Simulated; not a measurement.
Consider AlPt (interface cell).

```
Pt Al
1.0
     2.80729    0.00000   -0.00410
     0.00000    2.80729   -0.00410
    14.04312   14.04312   19.77546
Pt Al
5 5
Cartesian
  1.3942 1.3942 0.2654
  2.7988 2.7988 2.3843
  4.2044 4.2044 4.3751
  5.6100 5.6100 6.3661
  7.0146 7.0146 8.4849
  8.4196 8.4196 10.1264
  9.8216 9.8216 12.2199
  11.2259 11.2259 14.2628
  12.6303 12.6303 16.3060
  14.0323 14.0323 18.3994
```

Computed without spin polarisation.

All numbers below come from DFT PBE, scalar-relativistic, plane waves, PAW.

> Predict the valence pseudo-density and electron localisation function between the atoms.

Al–Pt (2.58 Å): ρ is about 0.43 e/Å³ halfway; the ELF is about 0.45 at the midpoint.
Pt–Pt (2.81 Å): ρ is about 0.35 e/Å³ halfway; the ELF is about 0.30 at the midpoint: no shared electron pair shows on this line.
Al–Al (2.81 Å): the density is about 0.21 e/Å³ at the midpoint; the ELF is about 0.50 at the midpoint.
Al–Al (2.85 Å): ρ is about 0.21 e/Å³ halfway; the ELF peaks at about 0.65 between the atoms.

> Metal or insulator at this level of theory?

It is gapless in this calculation (a metal or semimetal).

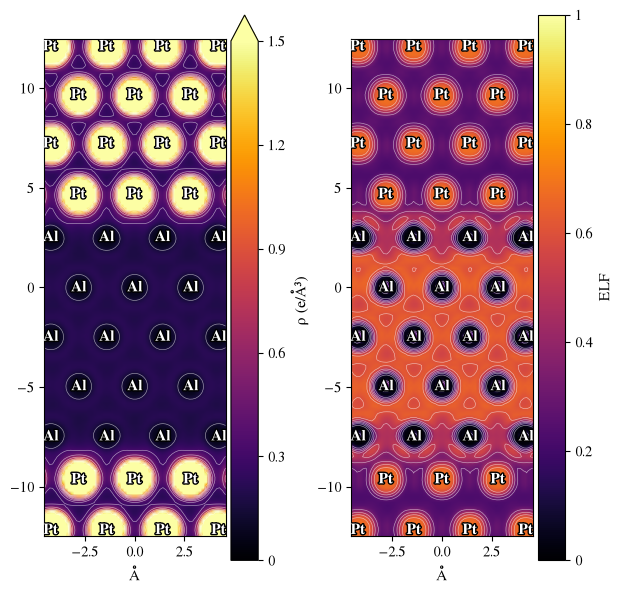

Computed valence pseudo-density and electron localisation function on the (100) plane of the calculation cell, in this order. 

Run time: the PBE cell relaxation behind this (10 atoms in its input) took 4.4 min of wall time on one thread of Intel Xeon at 2.7 GHz, with a peak memory of 0.86 GiB. The command was `dft run input.yaml --threads 1 --pin off --max-ram 2560MiB --backend cpu --events-out ev --progress --plain --runs-dir out`. The host was shared, and the program was a development build.
